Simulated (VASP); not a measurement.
# Bands of RbBr along high-symmetry lines

RbBr in the cubic space group Fm3̄m, a = 6.877 Å. The bands below were calculated in VASP with the PBE functional (a plane-wave cutoff of 350 eV and 6 × 6 × 6 k-points). Dots are the computed points. Zero is the top of the valence band.

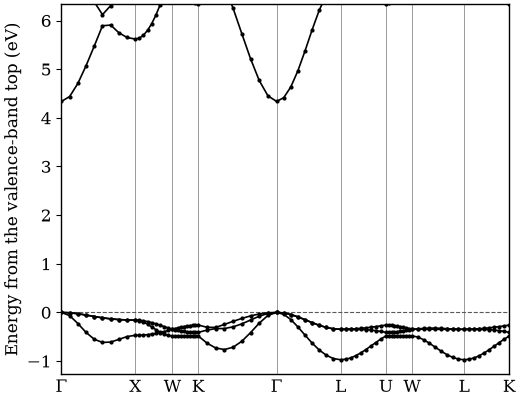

Both band edges lie at Γ on this path. The smallest gap on the path, 4.34 eV, is a vertical one to within 0.01 eV. The top valence bands (3 of them) reach down to −1.0 eV. PBE as a rule gives too small a gap, so the measured one is probably larger. Spin–orbit coupling isn't included.

| point | highest filled (eV) | lowest empty (eV) | difference (eV) |
| --- | --- | --- | --- |
| Γ | 0.00 | 4.34 | 4.34 |
| X | −0.16 | 5.62 | 5.78 |
| W | −0.35 | 7.07 | 7.42 |
| K | −0.26 | 6.34 | 6.60 |
| L | −0.35 | 6.79 | 7.13 |
| U | −0.26 | 6.34 | 6.60 |

Some of these levels lie outside the frame of the plot.

Cost of the run (VASP, SCF and bands, PBE, RbBr, 2 atoms, k-mesh 6×6×6, cutoff 350 eV): 11 s of wall time on 4 MPI ranks of Intel Xeon 6975P-C (Granite Rapids), shared host.
